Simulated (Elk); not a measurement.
## Does RbMnF3 carry moments in Elk?

Wanted: the moments of RbMnF3 and the energy gained by spin polarisation.

Main program and level: Elk 11.2.3 (patched build); PBE with U = 4.00 eV on Mn d; all-electron APW+lo, Dirac cores, scalar-relativistic bands.

## Step 1: Starting point

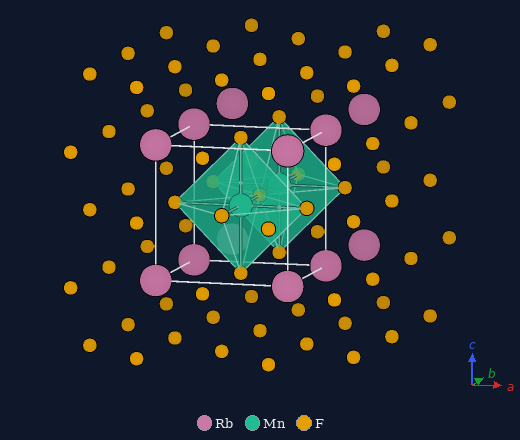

Start, viewed slightly off an axis; rubidium pink, manganese teal, fluorine orange. 1×2×1 cells are drawn. Some periodic images of atoms are drawn too.

The cell comes from a database of computed structures and need not be the stable phase.

## Step 2: Run 1 (ferro +)

Parallel moments need no larger cell; this start tests for a ferromagnetic state only. A Hubbard U of customary size acts on the open shell; it was not fitted to this crystal.

The last three numbers of an atom's line are a seed field in its sphere. It points against the wanted moment and shrinks by the factor reducebf each loop.

elk.in

```
tasks
  0

xctype
  20

rgkmax
  7.0

nempty
  12

swidth
  0.001837

reducebf
  0.6

epsengy
  1e-05

maxscl
  100

lmaxi
  3

lmaxo
  10

lmaxapw
  10

spinpol
  .true.

sppath
  './'

avec
  7.99821317471 0.00000000000 0.00000000000
  0.00000000000 7.99821317471 0.00000000000
  0.00000000000 0.00000000000 7.99821317471

atoms
  3
  'Rb.in'
  1
  0.0000000000 0.0000000000 0.0000000000   0.000000 0.000000 0.000000
  'Mn.in'
  1
  0.5000000000 0.5000000000 0.5000000000   0.000000 0.000000 -0.450000
  'F.in'
  3
  0.5000000000 0.0000000000 0.5000000000   0.000000 0.000000 0.000000
  0.5000000000 0.5000000000 0.0000000000   0.000000 0.000000 0.000000
  0.0000000000 0.5000000000 0.5000000000   0.000000 0.000000 0.000000

ngridk
  6 6 6

dft+u
  1 1
  2 2 0.146997 0.000000
```

Command:

```
$ OMP_NUM_THREADS=4 elk
```

Numbers of over 12 decimals in the logs are rounded to 6 here.

The log of the run:

```text
┌─────────────────────────┐
│ Elk code version 11.2.3 │
└─────────────────────────┘

All units are atomic (Hartree, Bohr, etc.)

┌─────────────────────────────────────────────────┐
│ Ground-state run starting from atomic densities │
└─────────────────────────────────────────────────┘

Lattice vectors :
   7.998213175       0.000000000       0.000000000
   0.000000000       7.998213175       0.000000000
   0.000000000       0.000000000       7.998213175

Reciprocal lattice vectors :
  0.7855736237       0.000000000       0.000000000
   0.000000000      0.7855736237       0.000000000
   0.000000000       0.000000000      0.7855736237

Unit cell volume      :    511.6570062
Brillouin zone volume :   0.4847978440

Muffin-tin inner radius fraction :   0.1000000000E-01

Nuclei treated as point charges

Species : 1 (Rb)
 parameters loaded from : Rb.in
 name : rubidium
 nuclear charge    :   -37.00000000
 electronic charge :    37.00000000
 atomic mass :    155798.2686
 muffin-tin radius :    2.600000000
 number of radial points in muffin-tin :   1193
 inner part over the whole radius :   0.9947532429E-02
 number on inner part of muffin-tin    :    847
 approximate nuclear radius :   0.7999050501E-04
 number of mesh points to nuclear radius :    413
 atomic positions (lattice), magnetic fields (Cartesian) :
  1 :   0.00000000  0.00000000  0.00000000    0.00000000  0.00000000  0.00000000

Species : 2 (Mn)
 parameters loaded from : Mn.in
 name : manganese
 nuclear charge    :   -25.00000000
 electronic charge :    25.00000000
 atomic mass :    100145.9370
 muffin-tin radius :    2.154058139
 number of radial points in muffin-tin :    993
 inner part over the whole radius :   0.9960543179E-02
 number on inner part of muffin-tin    :    698
 approximate nuclear radius :   0.7074591925E-04
 number of mesh points to nuclear radius :    332
 atomic positions (lattice), magnetic fields (Cartesian) :
  1 :   0.50000000  0.50000000  0.50000000    0.00000000  0.00000000 -0.45000000

Species : 3 (F)
 parameters loaded from : F.in
 name : fluorine
 nuclear charge    :   -9.000000000
 electronic charge :    9.000000000
 atomic mass :    34631.97045
 muffin-tin radius :    1.795048449
 number of radial points in muffin-tin :    593
 inner part over the whole radius :   0.9785268453E-02
 number on inner part of muffin-tin    :    408
 approximate nuclear radius :   0.5278478738E-04
 number of mesh points to nuclear radius :    176
 atomic positions (lattice), magnetic fields (Cartesian) :
  1 :   0.50000000  0.00000000  0.50000000    0.00000000  0.00000000  0.00000000
  2 :   0.50000000  0.50000000  0.00000000    0.00000000  0.00000000  0.00000000
  3 :   0.00000000  0.50000000  0.50000000    0.00000000  0.00000000  0.00000000

Total number of atoms per unit cell :    5
Total muffin-tin volume :    188.1720469
 ratio of muffin-tin to unit cell volume :   0.3677699017

Spin treatment :
 spin-polarised
 global magnetic field (Cartesian) :    0.000000000       0.000000000       0.000000000
 collinear magnetisation in z-direction

Number of Bravais lattice symmetries :   48
Number of crystal symmetries         :   48
Crystal has inversion symmetry
Real symmetric eigensolver will be used

k-point grid :      6     6     6
k-point offset :    0.000000000       0.000000000       0.000000000
k-point set is reduced with full crystal symmetry group
Total number of k-points :       20

Muffin-tin radius times maximum |G+k| :    7.000000000
 using average radius
Maximum |G+k| for APW functions       :    3.451947685
Maximum (1/2)|G+k|²                   :    5.957971411
Maximum |G| for potential and density :    12.00000000
Constant for pseudocharge density :    8
 order of it for each species :   15  15  15
 order of it for pair densities of each species (exact exchange by exxq0 0: 19) :   15  11   6
Radial integration step length :    1

G-vector grid sizes :     32    32    32
Number of G-vectors :    14939

Maximum angular momentum used for
 APW functions            :   10
 outer part of muffin-tin :   10
 inner part of muffin-tin :    3

Total nuclear charge    :   -89.00000000
Total core charge       :    44.00000000
Total valence charge    :    45.00000000
Total excess charge     :    0.000000000
Total electronic charge :    89.00000000

Effective Wigner radius, rₛ :    1.111305430

Number of empty states         :     60
Total number of valence states :    166
Total number of core states    :     44

Third-order local-orbitals added for an l without core states : T
Total number of local-orbitals :     64

Exchange-correlation functional :     20     0     0
 Perdew-Burke-Ernzerhof, Phys. Rev. Lett. 77, 3865 (1996)
 gradient requirement :    1
 generalised gradient approximation (GGA)

DFT+U calculation
 fully localised limit (FLL)
 see Phys. Rev. B 52, R5467 (1995)
 species : 2 (Mn), l = 2, U =   0.14699700, J =   0.00000000

Smearing type :    3
 Fermi-Dirac
Smearing width :   0.1837000000E-02
Effective electronic temperature (K) :    580.0787206

Mixing type :    3
 Broyden mixing, J. Phys. A: Math. Gen. 17, L317 (1984)

Kohn-Sham potential initialised from atomic data

┌──────────────────────────────┐
│ Self-consistent loop started │
└──────────────────────────────┘

┌─────────────────┐
│ Loop number : 1 │
└─────────────────┘

Energies :
 Fermi                       :     0.33673333597473E-01
 sum of occupied eigenvalues :     -2584.6180854997
 electron kinetic            :      4543.0706468473
 core electron kinetic       :      4306.5237001988
 Coulomb                     :     -8798.5409030703
 Coulomb potential           :     -6873.9813814489
 nuclear-nuclear             :     -588.07560592051
 electron-nuclear            :     -9560.7259624811
 Hartree                     :      1350.2606653313
 Madelung                    :     -5361.5502123458
 xc potential                :     -253.48410181647
 xc effective B-field        :    -0.402637
 external B-field            :      0.000000
 exchange                    :     -181.30231389981
 correlation                 :     -3.857840
 DFT+U                       :     0.310577
 electron entropic           :    -0.15288170033774E-03
 total energy                :     -4440.3199851291
 (external B-field energy excluded from total)

Density of states at Fermi energy :    10.61306228
 (states/Hartree/unit cell)

Estimated indirect band gap :   0.7421551109E-02
 from k-point 19 to k-point 1
Estimated direct band gap   :   0.2187222173E-01
 at k-point 10

Charges :
 core                        :    44.00000000
 valence                     :    45.00000000
 interstitial                :    4.126745704
 muffin-tins (core leakage)
  species : 1 (Rb)
[...]
atom 2                    :   0.7570070199E-01
   atom 3                    :   0.7570070199E-01
 total in muffin-tins        :    4.673007833
 total moment                :    4.978762271

┌─────────────────┐
│ Loop number : 2 │
└─────────────────┘

Energies :
 Fermi                       :     0.18366996444788E-01
 sum of occupied eigenvalues :     -2584.7704062036
 electron kinetic            :      4538.1795236461
 core electron kinetic       :      4303.8087260594
 Coulomb                     :     -8798.9403627934
 Coulomb potential           :     -6873.6512424245
 nuclear-nuclear             :     -588.07560592051
 electron-nuclear            :     -9561.8578032755
 Hartree                     :      1350.9930464026
 Madelung                    :     -5362.1147415811
 xc potential                :     -249.01033587993
 xc effective B-field        :    -0.421944
 external B-field            :      0.000000
 exchange                    :     -181.36817513770
 correlation                 :     -3.857204
 DFT+U                       :     0.318274
 electron entropic           :    -0.40031614822508E-11
 total energy                :     -4445.6679447684
 (external B-field energy excluded from total)

Density of states at Fermi energy :   0.5461642444E-07
 (states/Hartree/unit cell)

Estimated indirect band gap :   0.1046306639
 from k-point 19 to k-point 1
Estimated direct band gap   :   0.1319517693
 at k-point 10

Charges :
 core                        :    44.00000000
 valence                     :    45.00000000
 interstitial                :    4.092189039
 muffin-tins (core leakage)
  species : 1 (Rb)
   atom 1                    :    35.31114694     (  0.9352048140E-04)
  species : 2 (Mn)
   atom 1                    :    22.99545700     ( -0.2184221408E-06)
  species : 3 (F)
   atom 1                    :    8.867069007     ( -0.2864496444E-06)
   atom 2                    :    8.867069007     ( -0.2864496444E-06)
   atom 3                    :    8.867069007     ( -0.2864496444E-06)
 total in muffin-tins        :    84.90781096
 total calculated charge     :    88.99991312
 total charge                :    89.00000000
 error                       :   0.8688239929E-04

Moments :
 interstitial                :   0.2772218021
 muffin-tins
  species : 1 (Rb)
   atom 1                    :   0.1908570238E-02
  species : 2 (Mn)
   atom 1                    :    4.544820378
  species : 3 (F)
   atom 1                    :   0.5868304165E-01
   atom 2                    :   0.5868304165E-01
   atom 3                    :   0.5868304165E-01
 total in muffin-tins        :    4.722778074
 total moment                :    4.999999876

RMS change in Kohn-Sham potential (target) :    2.194170886     (  0.1000000000E-05)
Absolute change in total energy (target)   :    5.347959639     (  0.1000000000E-04)

[... loops 3 to 17 left out ...]

┌──────────────────┐
│ Loop number : 18 │
└──────────────────┘

Energies :
 Fermi                       :     0.155846
 sum of occupied eigenvalues :     -2572.7090062760
 electron kinetic            :      4538.9392308807
 core electron kinetic       :      4305.9652581750
 Coulomb                     :     -8794.5927002360
 Coulomb potential           :     -6871.8892871508
 nuclear-nuclear             :     -588.07560592051
 electron-nuclear            :     -9554.7368471310
 Hartree                     :      1348.2197528155
 Madelung                    :     -5358.6480566607
 xc potential                :     -239.33656104717
 xc effective B-field        :    -0.422387
 external B-field            :      0.000000
 exchange                    :     -180.79454731719
 correlation                 :     -3.856335
 DFT+U                       :     0.320500
 electron entropic           :    -0.39769055778140E-11
 total energy                :     -4439.9838515562
 (external B-field energy excluded from total)

Density of states at Fermi energy :   0.5462420506E-07
 (states/Hartree/unit cell)

Estimated indirect band gap :   0.1005420349
 from k-point 19 to k-point 1
Estimated direct band gap   :   0.1821084024
 at k-point 10

Charges :
 core                        :    44.00000000
 valence                     :    45.00000000
 interstitial                :    4.442102272
 muffin-tins (core leakage)
  species : 1 (Rb)
   atom 1                    :    35.42595086     (  0.9314570239E-04)
  species : 2 (Mn)
   atom 1                    :    23.06453485     ( -0.2184203236E-06)
  species : 3 (F)
   atom 1                    :    8.689137341     ( -0.2864315984E-06)
   atom 2                    :    8.689137341     ( -0.2864315984E-06)
   atom 3                    :    8.689137341     ( -0.2864315984E-06)
 total in muffin-tins        :    84.55789773
 total calculated charge     :    88.99991259
 total charge                :    89.00000000
 error                       :   0.8740974597E-04

Moments :
 interstitial                :   0.2776829330
 muffin-tins
  species : 1 (Rb)
   atom 1                    :   0.4722725925E-03
  species : 2 (Mn)
   atom 1                    :    4.566277739
  species : 3 (F)
   atom 1                    :   0.5185557639E-01
   atom 2                    :   0.5185557639E-01
   atom 3                    :   0.5185557639E-01
 total in muffin-tins        :    4.722316740
 total moment                :    4.999999673

RMS change in Kohn-Sham potential (target) :   0.1221041273E-06 (  0.1000000000E-05)
Absolute change in total energy (target)   :   0.9588588910E-05 (  0.1000000000E-04)

Convergence targets achieved

┌──────────────────┐
│ Loop number : 19 │
└──────────────────┘

Energies :
 Fermi                       :     0.155846
 sum of occupied eigenvalues :     -2572.7090036369
 electron kinetic            :      4538.9392282998
 core electron kinetic       :      4305.9652581420
 Coulomb                     :     -8794.5926969574
 Coulomb potential           :     -6871.8892861461
 nuclear-nuclear             :     -588.07560592051
 electron-nuclear            :     -9554.7368415675
 Hartree                     :      1348.2197505306
 Madelung                    :     -5358.6480538843
 xc potential                :     -239.33655839695
 xc effective B-field        :    -0.422387
 external B-field            :      0.000000
 exchange                    :     -180.79454703365
 correlation                 :     -3.856335
 DFT+U                       :     0.320500
 electron entropic           :    -0.39769040467038E-11
 total energy                :     -4439.9838505838
 (external B-field energy excluded from total)

Density of states at Fermi energy :   0.5462419387E-07
 (states/Hartree/unit cell)

Estimated indirect band gap :   0.1005419708
 from k-point 19 to k-point 1
Estimated direct band gap   :   0.1821081765
 at k-point 10

Charges :
 core                        :    44.00000000
 valence                     :    45.00000000
 interstitial                :    4.442102363
 muffin-tins (core leakage)
  species : 1 (Rb)
   atom 1                    :    35.42595088     (  0.9314570639E-04)
  species : 2 (Mn)
   atom 1                    :    23.06453485     ( -0.2184207535E-06)
  species : 3 (F)
   atom 1                    :    8.689137300     ( -0.2864313249E-06)
   atom 2                    :    8.689137300     ( -0.2864313249E-06)
   atom 3                    :    8.689137300     ( -0.2864313249E-06)
 total in muffin-tins        :    84.55789764
 total calculated charge     :    88.99991259
 total charge                :    89.00000000
 error                       :   0.8740975065E-04

Moments :
 interstitial                :   0.2776826831
 muffin-tins
  species : 1 (Rb)
   atom 1                    :   0.4722504788E-03
  species : 2 (Mn)
   atom 1                    :    4.566277500
  species : 3 (F)
   atom 1                    :   0.5185574661E-01
   atom 2                    :   0.5185574661E-01
   atom 3                    :   0.5185574661E-01
 total in muffin-tins        :    4.722316990
 total moment                :    4.999999673

┌──────────────────────────────┐
│ Self-consistent loop stopped │
└──────────────────────────────┘

Wrote STATE.OUT
```

It took 5.3 min on 4 threads of Arm Neoverse V1, shared host; peak memory 0.66 GiB; 20 min of CPU time.

Spin moment in the muffin-tin sphere by atom:

```
atom  spin moment in the muffin-tin sphere (μB)
 Rb1                                       0.00
 Mn2                                       4.57
  F3                                       0.05
  F4                                       0.05
  F5                                       0.05
```

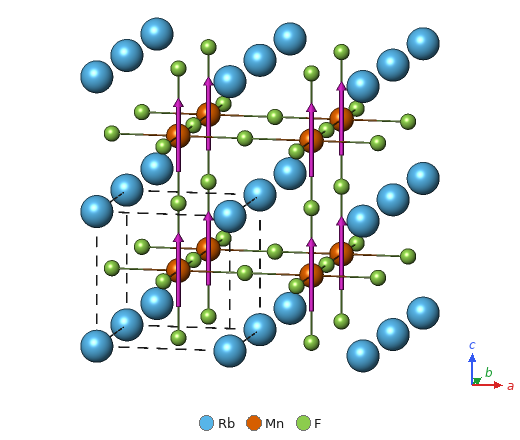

Spin moment in the muffin-tin sphere as arrows, the longest 4.57 μB. Up and down stand for the sign. Arrows give size and sign along the axis of quantisation, drawn up and down the page. 2×2×2 cells are drawn. Some periodic images of atoms are drawn too.

Read from the output:

```yaml
density_of_states_at_the_fermi_level: 2.01e-9 states/eV/cell
moment_between_the_spheres: 0.2777 μB
magnetization: 5 μB
final_state: ferromagnetic
```

After 19 cycles the largest moment stands at 4.57 μB.

(Part 1 of 2 ends here.)

[Logs and program files are shortened in this print: banners, set-up blocks, solver, clock and traceback lines can be left out without a mark of their own.]

[Logs are printed without paths, hosts, clocks, repeated set-up lines and the standing remarks that a program may print on its own settings, such as how far it seeks lower states.]

[Hosts, paths, dates, database ids (printed as entryN), source tags and the programs' standing remarks are cut or masked in the printed files.]

[Where a cell is said to come from a database of computed structures, the database is the Materials Project.]
